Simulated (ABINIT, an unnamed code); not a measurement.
# TiO2 (Anatase): one start, several treatments of the self-energy

Aim: compare treatments of exchange, screening and correlation for the gap of TiO2 (Anatase).

Calculated with ABINIT 10.8.3; PBE and many-body steps on it, plane waves.

**What was measured.**

- Gap 3.1 eV: optical gap from UV-vis diffuse reflectance, similar for all samples; UV-vis diffuse reflectance; powder (calcined powders, stoichiometric and Ti-deficient) (“Manipulating spin polarization of titanium dioxide for efficient photocatalysis”, 2020, pmc:6972883).

- Gap 3.4 ± 0.1 eV: optical gap from Tauc plot; same value reported for all heat treatments; UV-Vis transmittance and reflectance, Tauc plot; film (30 nm polycrystalline film on fused silica, ALD at 150 C, crystallised by air anneal at 300-500 C) (“Optimization of Photogenerated Charge Carrier Lifetimes in ALD Grown TiO2 for Photonic Applications”, 2020, pmc:7466613).

- Gap 3.17 eV: gap from valence band edge and flat band potential; valence-band XPS and Mott-Schottky plots; film (“Enhancement of Titania Photoanode Performance by Sandwiching Copper between Two Titania Layers”, 2020, pmc:7579609).

- Gap 3.98 eV: direct quasiparticle gap around Gamma; experiment quoted from earlier work; bulk crystal (anatase, value from earlier experiment) (quoted in “Giant exciton Mott density in anatase TiO2”, 2020, arxiv:2007.10051).

- Gap 3.18 ± 0.03 eV: direct optical gap from Kubelka-Munk plot; UV-Vis diffuse reflectance; 300 K; powder (“Effect of Ethylene Glycol: Citric Acid Molar Ratio and pH on the Morphology, Vibrational, Optical and Electronic Properties of TiO2 and CuO Powders Synthesized by Pechini Method”, 2022, pmc:9369947).

This is a selection; 13 further reports are not listed.

This is a report of a sequence of runs, with most program output left out.

## Step 1: The structure

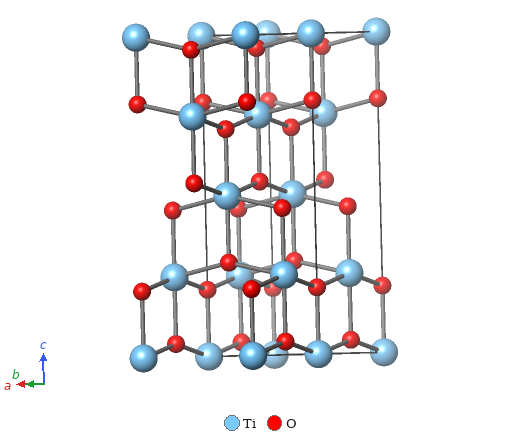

The cell as given, from a free direction (titanium blue, oxygen red). 1×2×1 cells are drawn. This picture shows the conventional cell, with its axes. Some periodic images of atoms are drawn too.

Coordinates:

```cif
data_structure
_symmetry_space_group_name_H-M 'P 1'
_symmetry_Int_Tables_number 1
_cell_length_a 5.4582
_cell_length_b 5.4582
_cell_length_c 5.4582
_cell_angle_alpha 139.435
_cell_angle_beta 139.435
_cell_angle_gamma 58.713
_cell_volume 68.13
loop_
_atom_site_label
_atom_site_type_symbol
_atom_site_fract_x
_atom_site_fract_y
_atom_site_fract_z
_atom_site_occupancy
Ti1 Ti 0.00000 0.00000 0.00000 1
Ti2 Ti 0.75000 0.25000 0.50000 1
O3 O 0.20810 0.20810 0.00000 1
O4 O 0.95810 0.45810 0.50000 1
O5 O 0.54190 0.04190 0.50000 1
O6 O 0.79190 0.79190 0.00000 1
```

The cell and positions come from the Crystallography Open Database and are kept as given unless a step says otherwise.

## Step 2: Empty states on the mesh, 4×4×4 mesh, 249 bands

This step: ABINIT 10.8.3; DFT, PBE, plane waves, norm-conserving pseudopotentials.

The sums over transitions need many empty states on a uniform mesh; this step solves for them.

File run.abi:

```
acell 3*1.0 Angstrom
rprim 
  -1.892100000000 1.892100000000 4.757300000000
  1.892100000000 -1.892100000000 4.757300000000
  1.892100000000 1.892100000000 -4.757300000000
ntypat 2
znucl 22 8
natom 6
typat 1 1 2 2 2 2
xred 
  0.000000000000 0.000000000000 0.000000000000
  0.750000000000 0.250000000000 0.500000000000
  0.208100000000 0.208100000000 0.000000000000
  0.958100000000 0.458100000000 0.500000000000
  0.541900000000 0.041900000000 0.500000000000
  0.791900000000 0.791900000000 0.000000000000
pp_dirpath "pseudos"
pseudos "Ti.upf, O.upf"
ecut 38
ngkpt 4 4 4
nshiftk 1
shiftk 0 0 0
kptopt 1
chksymbreak 0
iscf -2
irdden 1
istwfk *1
nband 249
nbdbuf 22
tolwfr 1e-09
nstep 60
prtvol 0
indata_prefix "in"
outdata_prefix "out"
tmpdata_prefix "tmp"
```

Launch:

```bash
> OMP_NUM_THREADS=1 mpirun -n 4 abinit run.abi > log
```

Elapsed: 3.6 min, on 4 MPI ranks of Arm Neoverse V2, shared host; peak memory 0.63 GiB.

This step gave:

```
gap                                                           : 2.189 eV
k of the valence top                                          : 0.5, 0.5, 0
k of the conduction bottom                                    : 0, 0, 0
least direct gap                                              : 2.492 eV
k points computed                                             : 13
lowest point of the top converged band, above the valence top : 109.4788 eV
```

On this mesh the gap is 2.189 eV.

The density comes from a self-consistent run that is not shown.

## Step 3: Screening, 4×4×4 mesh, 106 bands, screening to 141.5 eV

The RPA dielectric matrix is built and inverted for each q.

This step: RPA screening on PBE, plane waves, norm-conserving pseudopotentials.

Changes to run.abi since step 2:

```diff
@@ -24,10 +24,11 @@
 chksymbreak 0
-iscf -2
-irdden 1
 istwfk *1
-nband 249
-nbdbuf 22
-tolwfr 1e-09
-nstep 60
-prtvol 0
+occopt 1
+irdwfk 1
+optdriver 3
+nband 106
+ecuteps 5.2
+inclvkb 2
+awtr 1
+symchi 1
 indata_prefix "in"
```

Wall time 17 min (4 MPI ranks); peak memory 14 GiB; 67 min of CPU time.

Numbers from this step:

```
ε∞ with local fields, on this mesh, along the program's q direction : 6.665
the same without local fields                                       : 7.037
plasma frequency                                                    : 31.17 eV
plane waves in the screening matrix                                 : 269
```

Local fields lower ε∞ by 5 %.

## Step 4: G0W0, Godby-Needs plasmon pole

The self-energy is evaluated for the states that the input lists, and the levels follow from it, in one-shot runs by the linearised quasiparticle equation.

This step: G0W0 on PBE, plane waves, norm-conserving pseudopotentials.

Changes to run.abi since step 3:

```diff
@@ -27,8 +27,19 @@
 irdwfk 1
-optdriver 3
+optdriver 4
 nband 106
+gwcalctyp 0
+ecutsigx 38
+symsigma 1
+nkptgw 3
+kptgw 
+  0.5000000000 0.5000000000 0.0000000000
+  0.0000000000 0.0000000000 0.0000000000
+  -0.2500000000 -0.2500000000 0.2500000000
+bdgw 
+  23 26
+  23 26
+  23 26
 ecuteps 5.2
-inclvkb 2
-awtr 1
-symchi 1
+irdscr 1
+ppmodel 1
 indata_prefix "in"
```

Wall time 42 s (4 MPI ranks); peak memory 9.2 GiB.

Numbers from this step:

```yaml
g0w0_gap_on_the_points_computed: 3.714 eV
starting_gap_on_the_mesh: 2.189 eV
k_of_the_valence_top: 0.5, 0.5, 0
k_of_the_conduction_bottom: 0, 0, 0
z_at_the_valence_top: 0.763
z_at_the_conduction_bottom: 0.786
least_direct_g0w0_gap_on_the_computed_points: 4.057 eV
```

The gap on the mesh goes from 2.19 eV to 3.71 eV, a correction of +1.53 eV.

## Step 5: G0W0, Hybertsen-Louie plasmon pole

Changes to run.abi since step 4:

```diff
@@ -43,3 +43,3 @@
 irdscr 1
-ppmodel 1
+ppmodel 2
 indata_prefix "in"
@@ -47 +47,2 @@
 tmpdata_prefix "tmp"
+gwmem 00
```

The job ended after 45 s (4 MPI ranks; peak memory 1.1 GiB; 3 min of CPU time).

Numbers from this step:

```
G0W0 gap on the points computed              : 4.371 eV
starting gap on the mesh                     : 2.189 eV
k of the valence top                         : 0.5, 0.5, 0
k of the conduction bottom                   : 0, 0, 0
Z at the valence top                         : 0.836
Z at the conduction bottom                   : 0.855
least direct G0W0 gap on the computed points : 4.723 eV
```

Against G0W0 in ABINIT (4×4×4 mesh, 106 bands, screening to 141.5 eV, Godby-Needs plasmon pole), the gap moves by +0.657 eV.

## Step 6: G0W0, von der Linden-Horsch plasmon pole

Changes to run.abi since step 5:

```diff
@@ -43,3 +43,3 @@
 irdscr 1
-ppmodel 2
+ppmodel 3
 indata_prefix "in"
```

Run time: 39 s. Hardware: 4 MPI ranks; peak memory 1.1 GiB.

Numbers from this step:

```
G0W0 gap on the points computed              : 3.857 eV
starting gap on the mesh                     : 2.189 eV
k of the valence top                         : 0.5, 0.5, 0
k of the conduction bottom                   : 0, 0, 0
least direct G0W0 gap on the computed points : 4.212 eV
```

Against G0W0 in ABINIT (4×4×4 mesh, 106 bands, screening to 141.5 eV, Godby-Needs plasmon pole), the gap moves by +0.143 eV.

## Step 7: One-shot Hartree-Fock

This step: one-shot Hartree-Fock on PBE, plane waves, norm-conserving pseudopotentials.

Changes to run.abi since step 6:

```diff
@@ -28,4 +28,4 @@
 optdriver 4
-nband 106
-gwcalctyp 0
+nband 28
+gwcalctyp 5
 ecutsigx 38
@@ -41,5 +41,4 @@
   23 26
-ecuteps 5.2
-irdscr 1
-ppmodel 3
+ixc_sigma 40
+fftgw 31
 indata_prefix "in"
```

The job ended after 8.8 s (4 MPI ranks; peak memory 0.97 GiB).

Numbers from this step:

```yaml
quasiparticle_gap_on_the_points_computed: 14.44 eV
starting_gap_on_the_mesh: 2.189 eV
k_of_the_valence_top: 0.5, 0.5, 0
k_of_the_conduction_bottom: 0, 0, 0
least_direct_quasiparticle_gap_on_the_computed_points: 14.81 eV
```

Against G0W0 in ABINIT (4×4×4 mesh, 106 bands, screening to 141.5 eV, Godby-Needs plasmon pole), the gap moves by +10.727 eV.

## Step 8: Screening, 4×4×4 mesh, 106 bands, screening to 141.5 eV

This step: RPA screening on PBE, plane waves, norm-conserving pseudopotentials.

Changes to run.abi since step 7:

```diff
@@ -27,18 +27,14 @@
 irdwfk 1
-optdriver 4
-nband 28
-gwcalctyp 5
-ecutsigx 38
-symsigma 1
-nkptgw 3
-kptgw 
-  0.5000000000 0.5000000000 0.0000000000
-  0.0000000000 0.0000000000 0.0000000000
-  -0.2500000000 -0.2500000000 0.2500000000
-bdgw 
-  23 26
-  23 26
-  23 26
-ixc_sigma 40
-fftgw 31
+optdriver 3
+nband 106
+ecuteps 5.2
+inclvkb 2
+awtr 1
+symchi 1
+gwcalctyp 2
+nfreqre 16
+freqremax 40 eV
+nfreqim 8
+spmeth 1
+nomegasf 120
 indata_prefix "in"
@@ -46,2 +42,2 @@
 tmpdata_prefix "tmp"
-gwmem 00
+gwmem 10
```

The job ended after 26 min (4 MPI ranks; peak memory 1.6 GiB; 1.8 h of CPU time).

This step gave:

- ε∞ with local fields, on this mesh, along the program's q direction: 6.752
- the same without local fields: 7.129
- plasma frequency: 31.17 eV
- plane waves in the screening matrix: 269

## Step 9: G0W0, contour deformation

This step: G0W0 on PBE, plane waves, norm-conserving pseudopotentials.

Changes to run.abi since step 8:

```diff
@@ -27,14 +27,18 @@
 irdwfk 1
-optdriver 3
+optdriver 4
 nband 106
+gwcalctyp 2
+ecutsigx 38
+symsigma 1
+nkptgw 3
+kptgw 
+  0.5000000000 0.5000000000 0.0000000000
+  0.0000000000 0.0000000000 0.0000000000
+  -0.2500000000 -0.2500000000 0.2500000000
+bdgw 
+  23 26
+  23 26
+  23 26
 ecuteps 5.2
-inclvkb 2
-awtr 1
-symchi 1
-gwcalctyp 2
-nfreqre 16
-freqremax 40 eV
-nfreqim 8
-spmeth 1
-nomegasf 120
+irdscr 1
 indata_prefix "in"
@@ -42,2 +46,2 @@
 tmpdata_prefix "tmp"
-gwmem 10
+gwmem 00
```

Wall time 40 s (4 MPI ranks); peak memory 1.2 GiB; 2.7 min of CPU time.

Numbers from this step:

```yaml
g0w0_gap_on_the_points_computed: 3.730 eV
starting_gap_on_the_mesh: 2.189 eV
k_of_the_valence_top: 0.5, 0.5, 0
k_of_the_conduction_bottom: 0, 0, 0
least_direct_g0w0_gap_on_the_computed_points: 4.063 eV
```

Against G0W0 in ABINIT (4×4×4 mesh, 106 bands, screening to 141.5 eV, Godby-Needs plasmon pole), the gap moves by +0.016 eV.

## Step 10: The runs together

Times are wall times on 4 MPI ranks of Arm Neoverse V2, shared host, good to a factor of about two. A run's time includes the screening step that it read.

```
                                     run   mesh  bands  screening cutoff (eV)  DFT gap (eV)  gap on the mesh (eV)  direct (eV)  ε∞ used    time
          G0W0, Godby-Needs plasmon pole  4×4×4    106                  141.5         2.189                 3.714        4.057     6.67  17 min
      G0W0, Hybertsen-Louie plasmon pole  4×4×4    106                  141.5         2.189                 4.371        4.723     6.67  17 min
G0W0, von der Linden-Horsch plasmon pole  4×4×4    106                  141.5         2.189                 3.857        4.212     6.67  17 min
                   one-shot Hartree-Fock  4×4×4      -                      -         2.189                14.441       14.812        -   8.8 s
               G0W0, contour deformation  4×4×4    106                  141.5         2.189                 3.730        4.063     6.75  27 min
```

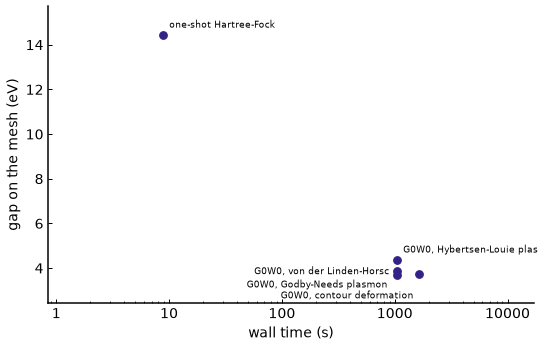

Result against wall time.

## Step 11: What came out

```
G0W0, Godby-Needs plasmon pole           : 3.714 eV
G0W0, Hybertsen-Louie plasmon pole       : 4.371 eV
G0W0, von der Linden-Horsch plasmon pole : 3.857 eV
one-shot Hartree-Fock                    : 14.441 eV
G0W0, contour deformation                : 3.730 eV
known limits                             : not at the basis limit
```

G0W0, Hybertsen-Louie plasmon pole: +0.657 eV against G0W0, Godby-Needs plasmon pole. G0W0, von der Linden-Horsch plasmon pole: +0.143 eV against G0W0, Godby-Needs plasmon pole. One-shot Hartree-Fock: +10.727 eV against G0W0, Godby-Needs plasmon pole. G0W0, contour deformation: +0.016 eV against G0W0, Godby-Needs plasmon pole. Bare exchange alone opens the gap to 14.44 eV; against G0W0, correlation takes back 10.73 eV. Against experiment, by G0W0, Godby-Needs plasmon pole: the gap of 3.71 eV lies +0.61 eV from the measured 3.1 eV (optical, 2020); the gap of 3.71 eV lies +0.31 eV from the measured 3.4 ± 0.1 eV (optical, 2020); the gap of 3.71 eV lies +0.54 eV from the measured 3.17 eV (kind not stated, 2020); the direct gap of 4.06 eV lies +0.08 eV from the measured 3.98 eV (electronic, quoted 2020); the direct gap of 4.06 eV lies +0.88 eV from the measured 3.18 ± 0.03 eV (direct, 300 K, 2022). An exciton line or allowed optical edge lies below the quasiparticle gap by the binding energy; a forbidden edge can push the onset above it. These are gaps on the mesh, at modest bands and cutoff. The calculation has static nuclei and no excitons; a measured gap holds zero-point and thermal motion, which mostly lowers it. Bands and cutoff are finite, so the gap is not at the basis limit. The miss can reach some tenths of an eV and take either sign; the mesh is an error of its own. In the G0W0 runs levels were corrected at 3 k points alone, so a gap called «on the mesh» is the least over those, and an edge elsewhere would be missed.

[Paths, hosts, dates, memory and timing lines, banners, echoed tables and standing remarks are left out of the program output.]

[Logs are printed without paths, hosts, clocks, repeated set-up lines and the standing remarks that a program may print on its own settings, such as how far it seeks lower states.]

[Runs of the session that timed out or met a known fault of the program may be left out.]

[Hosts, paths, dates, database ids (printed as entryN), source tags and the programs' standing remarks are cut or masked in the printed files.]

[G0W0 gaps are taken among the corrected bands and points alone; a level outside them can change the order at an edge.]

[Where the unnamed code stands beside ABINIT at settings called matched, ABINIT's density can come from a denser mesh and the files from another edition; pairs whose starting gaps differed by over 0.03 eV were left out, so agreement reads better than it is.]
